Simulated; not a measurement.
# Single-point calculation of AlN

System: AlN (P1, 8 atoms in the cell).
Method: DFT r2SCAN, scalar-relativistic, plane waves, PAW, no spin polarisation.

The structure derives from a Materials Project entry. It belongs to a series of runs on one base structure; here: all atoms moved at random (sigma 0.06 A a component), cell strained at random (sigma 0.05). Figures and captions count atoms from 1; the log counts them from 0 in places.

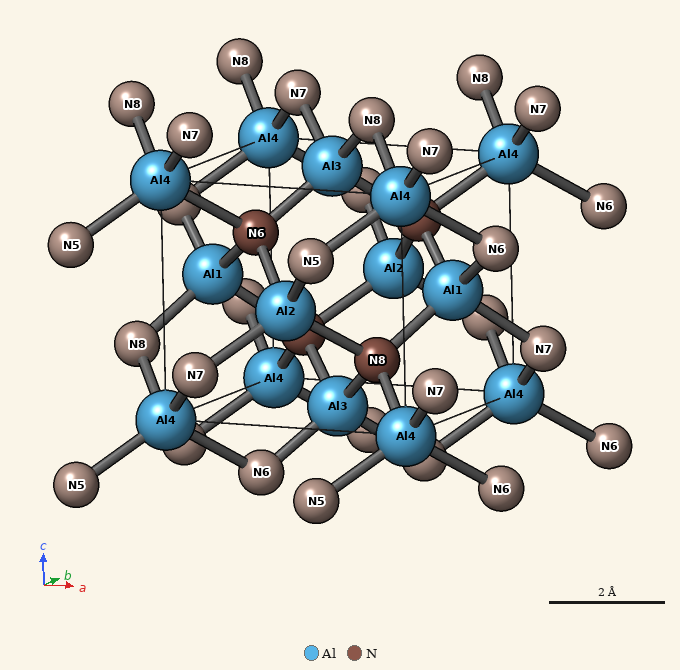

*The structure (ball-and-stick view of the cell of the calculation, seen slightly off an axis; neighbours outside the cell are drawn fainter; atoms are numbered from 1 in the order of the input). An atom can appear more than once, as a periodic image.*

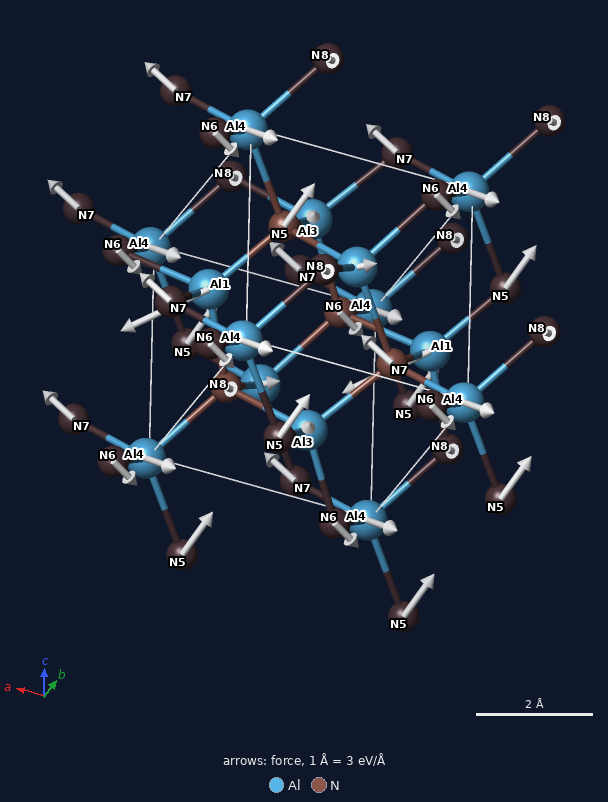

*Forces on the atoms as white arrows (ball-and-stick view of the cell of the calculation, seen at an oblique angle; neighbours outside the cell are drawn fainter; atoms are numbered from 1 in the order of the input).*

The largest act on Al1 (5.10 eV/Å); N5 (2.79 eV/Å); Al4 (2.69 eV/Å); N7 (2.53 eV/Å), among others. The geometry is not a stationary point of this energy.

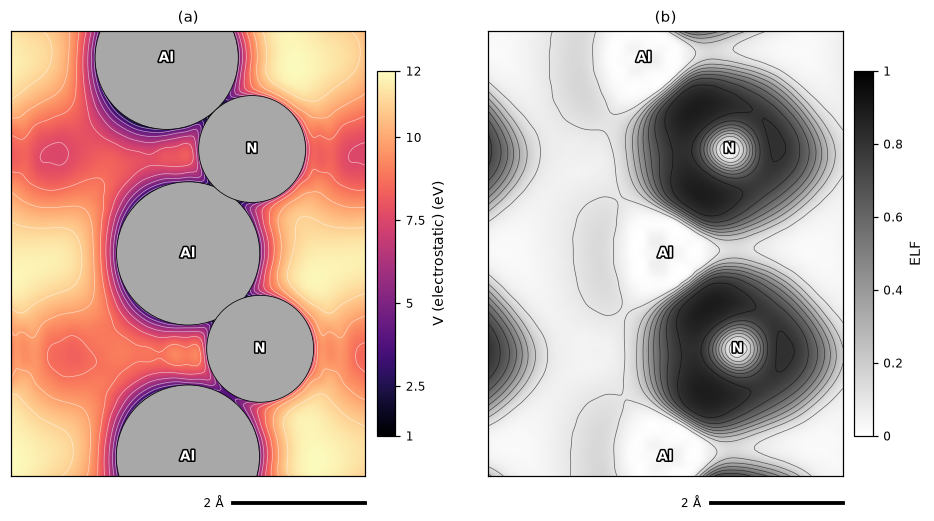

*(a) electrostatic potential (local pseudopotential plus Hartree) felt by an electron; (b) ELF on the (110) plane of the conventional cell. Grey discs, where drawn, cover atomic cores.*

Al–N (1.81 Å): the ELF peaks at about 0.90 between the atoms, which marks a polar covalent bond. Al–N (1.86 Å): the ELF peaks at about 0.90 between the atoms, which marks a polar covalent bond. Outside the cores the potential energy rises away from the atoms and is highest about 1.4 Å from the nearest atoms; outside the discs it spans about 10 eV, and its zero is arbitrary. The fields are those of the smooth PAW valence density.

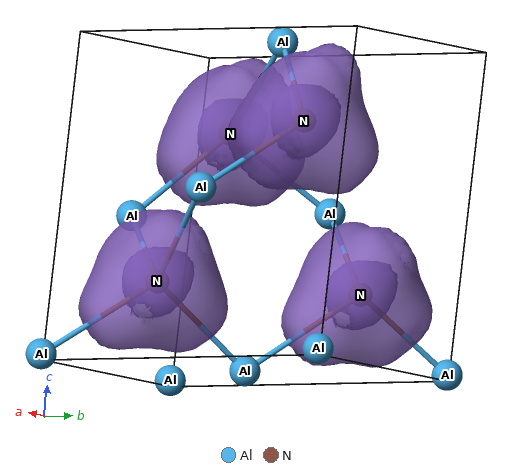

*Isosurface of the ELF at 0.75 (purple), seen at an oblique angle. Only the valence region is drawn (cores and ρ < 0.01 e/Å³ removed). Sticks mark near contacts. The outline is the cell set on symmetry axes.*

Profiles from the grid: Al–N (1.70 Å): the ELF is about 0.85 at the midpoint. Al–N (1.75 Å): the ELF is about 0.85 at the midpoint.

These pictures come from the run below.

Input file
```yaml
crystal:
  lattice:
    - [4.3567324404, -0.2884645306, 0.0451113652]
    - [0.2884645306, -4.6607988215, 0.1219365024]
    - [-0.0451113652, 0.1219365024, -4.2927534134]
  atoms:
    - { symbol: Al, position: [-0.0287203167, 0.5214247917, 0.5104932331] }
    - { symbol: Al, position: [0.5091556827, -0.0007976529, 0.4855246605] }
    - { symbol: Al, position: [0.4974716522, 0.4826658636, 0.0030135796] }
    - { symbol: Al, position: [0.0076115872, -0.0191525831, -0.0001533276] }
    - { symbol: "N", position: [0.7345673131, 0.7451056933, 0.7538367296] }
    - { symbol: "N", position: [0.2720809348, 0.2630443927, 0.749774471] }
    - { symbol: "N", position: [0.2377792324, 0.7524587405, 0.2439176152] }
    - { symbol: "N", position: [0.7700539144, 0.2552507542, 0.2535930387] }
basis:
  ecutwfc: 500
kpoints:
  mp_grid: { grid: [6, 6, 6] }
hamiltonian:
  xc: r2scan
scf:
  occupations: { method: gaussian, width: 0.05 }
output:
  forces: true
  stress: true
  eigenvalues: true
  write_density: true
  write_potential: true
  elf: true
  volumetric_format: npy
```

Run as:
```bash
dft run input.yaml --threads 2 --pin off --max-ram 5120MiB --backend cpu --events-out ev --progress --plain --runs-dir out
```

Log
```
Engine: dft, x86_64-unknown-linux-gnu
Pseudopotentials: kind: paw
Pseudopotential: Al, paw, valence charge 3, recommended cutoff 500 eV (meta_gga), Al.paw
Pseudopotential: N, paw, valence charge 5, recommended cutoff 500 eV (meta_gga), N.paw
Functional definition: r2SCAN
  parameter k0 = 0.174
  parameter k1 = 0.065
  parameter a1 = 4.9479
  exchange = r2scan_x(k0 = k0, k1 = k1, a1 = a1)
  correlation = r2scan_c
Crystal: 8 atoms, lattice volume = 86.740 Å³
Basis set: ecut = 500 eV, 2191 PW (Γ), exchange–correlation on 128×144×128 points (64 copies of the dense FFT grid, shifted against one another)
Bands: 24, of which v1, the nominal top of the filled ones, is band 16 counted from 1 (15 counted from 0)
Symmetry: 1 space group operations
Space group: P1 (ITA 1), of the structure as read, at distance tolerance 4.4e-5 Å
k-points: 112 of 216 (time reversal used)
Non-local potential: Al, projectors of the file, l = 0: 2, l = 1: 2, l = 2: 1
Non-local potential: N, projectors of the file, l = 0: 2, l = 1: 2, l = 2: 1
PAW form: soft (Blöchl's): semilocal exchange-correlation on the pseudo side does not see the compensation charge
PAW frozen core: Al, regenerated for the run's functional (the file was generated under x = pbe(κ = 0.804, μ = 0.2195149727645171), c = pbe(β = 0.06672455060314922))
PAW frozen core: N, regenerated for the run's functional (the file was generated under x = pbe(κ = 0.804, μ = 0.2195149727645171), c = pbe(β = 0.06672455060314922))
PAW one-centre angular grid: Al, 302 points (default); XC on 160 Gauss nodes
PAW one-centre angular grid: N, 302 points (default); XC on 160 Gauss nodes
Initial density: superposition of atomic densities (neutral atoms: chi_scale 0, normalization atom), corrected by the library's trained network
Initial wavefunctions: pseudopotential atomic-orbital guess
Functional: x = r2scan, c = r2scan; τ floored in thin density (d = 2e-4 eV/Å³)
SCF iter   1: F=—  HF=-3711.461543 eV  |F-HF|=—  |Δ(HF+E_count)|=         —  Δρ=7.27e-3  dr2=5.41e-2  dr2_τ=6.01e-1  ethr=1.77e-3  ⟨swp⟩=7.1  Hψ=16054  notcnv=0
preconditioner: auto → Resta (q_TF=auto, 2.311 Å⁻¹)  ε∞=3.7  [insulator: Δε(μ)=2.961 eV  Ē_g=13.661 eV  σ=0.050 eV  W_gap=1.00  n_scr=20 (ndim 8)  ℏωp=22.6 eV  f_vac=0.000  D(μ)=0.00/eV (n_scr^D=0)  ε∞_Penn≈3.7]
SCF iter   2: F=—  HF=-3711.721816 eV  |F-HF|=—  |Δ(HF+E_count)|=   2.60e-1  Δρ=5.09e-3  dr2=1.86e-2  dr2_τ=5.24e-4  ethr=1.69e-4  ⟨swp⟩=2.3  Hψ=5895  notcnv=0  defer=415
SCF iter   3: F=—  HF=-3711.718831 eV  |F-HF|=—  |Δ(HF+E_count)|=   2.98e-3  Δρ=1.00e-3  dr2=7.01e-4  dr2_τ=1.17e-4  ethr=5.83e-5  ⟨swp⟩=2.2  Hψ=4148  notcnv=0  defer=415
SCF iter   4: F=—  HF=-3711.718893 eV  |F-HF|=—  |Δ(HF+E_count)|=   6.14e-5  Δρ=4.82e-4  dr2=2.15e-4  dr2_τ=3.81e-5  ethr=2.19e-6  ⟨swp⟩=2.0  Hψ=4050  notcnv=0  defer=415
SCF iter   5: F=—  HF=-3711.718850 eV  |F-HF|=—  |Δ(HF+E_count)|=   4.25e-5  Δρ=1.30e-4  dr2=1.97e-5  dr2_τ=8.75e-7  ethr=6.72e-7  ⟨swp⟩=2.7  Hψ=3828  notcnv=0  defer=415
SCF iter   6: F=—  HF=-3711.718850 eV  |F-HF|=—  |Δ(HF+E_count)|=   3.93e-8  Δρ=4.10e-5  dr2=1.25e-6  dr2_τ=1.34e-7  ethr=6.15e-8  ⟨swp⟩=2.0  Hψ=3766  notcnv=0  defer=415
SCF iter   7: F=-3711.718850 eV  HF=-3711.718850 eV  |F-HF|=5.71e-9  |Δ(HF+E_count)|=   2.62e-7  Δρ=1.07e-5  dr2=8.66e-8  dr2_τ=8.63e-9  ethr=3.13e-10  ⟨swp⟩=11.8  Hψ=19414  notcnv=0
SCF 1 converged in 7 iterations: F = -3711.718850 eV  dr2 = 8.66e-8
  greatest PAW one-centre occupation: 0.798 electrons in one spin orbital (limit 2), on the N atom at site 4 (counted from 0), in its partial waves of l = 0
SCF converged after 7 iterations
Free energy (F): -3711.718850 eV
Harris-Foulkes:  -3711.718850 eV  (|F-HF|=5.71e-9)
Internal energy: -3711.718850 eV  (E = F + TS)
E sigma→0 (E₀):  -3711.718850 eV
Fermi energy:    8.046203 eV
--- Per-component energies (eV) ---
  E_band       = 35.825866
  E_kinetic    = 637.333204
  E_local      = -920.358749  (includes V_loc(G=0)·N_el)
  E_nonlocal   = 217.481987
  E_hartree    = 321.734736
  E_xc         = -393.497556
  E_vxc        = -474.126461  (∫ρ·V_xc dr)
  E_paw        = -2409.448236  (= ΣΔE_a)
  E_vpaw       = -93.578962  (= ΣTr[D̂ρ^β])
  E_aug_tail   = 0.000072  (compensation charges beyond the density's cutoff)
  E_vtau       = 25.602069  (kinetic-family band-sum trace: ∫τ·v_τ [+ j·A + Jᵃ·Aᵃ] dr)
  E_ewald      = -1164.605618
  E_core_change = -0.358691  (= ΣΔE_core)
  E_smearing   = -0.000000  (= −TS)
  E_closure    = 0.000000  (closes the sum)
  Σ components = -3711.718850   (vs F -3711.718850, Δ=0.00e0)
--- Forces (eV/Å), atoms counted from 1 ---
  atom   1  Al     3.61620934     3.05448333     1.90030999
  atom   2  Al    -0.84621117    -0.66911470    -0.08827070
  atom   3  Al     0.26039183    -0.87202845     0.13122551
  atom   4  Al    -0.82525042    -2.07667614     1.49873794
  atom   5  N     -0.87675451    -1.86872974    -1.87084093
  atom   6  N     -1.78805225     0.86310992     0.55677499
  atom   7  N      1.38077653     0.98445416    -1.87767051
  atom   8  N     -0.92115545     0.58451193    -0.25033721
  max |Σ_I F_I| component: 7.09e-5 eV/Å
--- Stress (GPa, compression-positive) ---
        1.394302      24.488268      -3.717388
       24.488258      -8.159286      10.255215
       -3.717409      10.254993       2.814668
  P = ⅓ Tr σ = -1.3168 GPa (-13.168 kbar)
--- Band table (eV; the first three rows and the last of 112) ---
  k-point 0: bands = ["-9.2933", "-7.0384", "-6.8288", "-6.3864", "1.0296", "1.6566", "1.7106", "3.6400", "4.2456", "4.6130", "4.9264", "4.9676", "5.0615", "6.0583", "6.4066", "6.6008", "9.4916", "10.0709", "10.4073", "10.7496", "15.3391", "15.4936", "16.2861", "18.0093"]
  k-point 1: bands = ["-9.1585", "-7.1357", "-6.8444", "-6.4683", "1.1894", "1.7545", "1.9699", "3.7030", "4.0502", "4.3096", "4.5731", "4.6703", "5.1559", "5.7674", "5.9024", "6.4894", "10.0182", "10.6851", "11.0401", "11.4156", "15.4804", "15.9877", "16.7426", "18.1467"]
  k-point 2: bands = ["-8.7733", "-7.5745", "-6.8079", "-6.5630", "1.6447", "2.1465", "2.5490", "3.3643", "3.7734", "3.8489", "4.0296", "4.2129", "4.7217", "5.3615", "5.4235", "6.1896", "11.2298", "11.9374", "12.3703", "12.7290", "16.0403", "17.0154", "17.6389", "17.8736"]
  k-point 111: bands = ["-7.8550", "-7.5623", "-7.1546", "-6.8344", "0.1849", "0.4716", "0.7976", "0.9015", "5.1207", "5.2503", "5.7110", "5.7714", "5.8772", "6.0723", "6.4268", "6.5307", "12.6925", "13.2194", "14.0666", "14.8340", "15.5921", "16.2079", "16.6085", "16.7277"]
```

Key numbers

```json
{"quantity": "outcome", "value": "converged"}
{"quantity": "space group (tolerance 0.01 Å)", "value": "P1 (1)"}
{"quantity": "electrons treated", "value": "32"}
{"quantity": "free energy", "value": "−3711.7189 eV"}
{"quantity": "Fermi energy", "value": "8.046 eV"}
{"quantity": "gap on the k-point mesh", "value": "2.89 eV"}
{"quantity": "pressure", "value": "−1.32 GPa"}
{"quantity": "largest force (length of the vector)", "value": "5.101 eV/Å"}
{"quantity": "hardware", "value": "2 threads of Oxide Virtual Turin-like (Zen 5), 32 GiB of memory available, shared host"}
{"quantity": "wall time", "value": "26 s (CPU time 50 s)"}
{"quantity": "peak memory", "value": "0.64 GiB"}
```
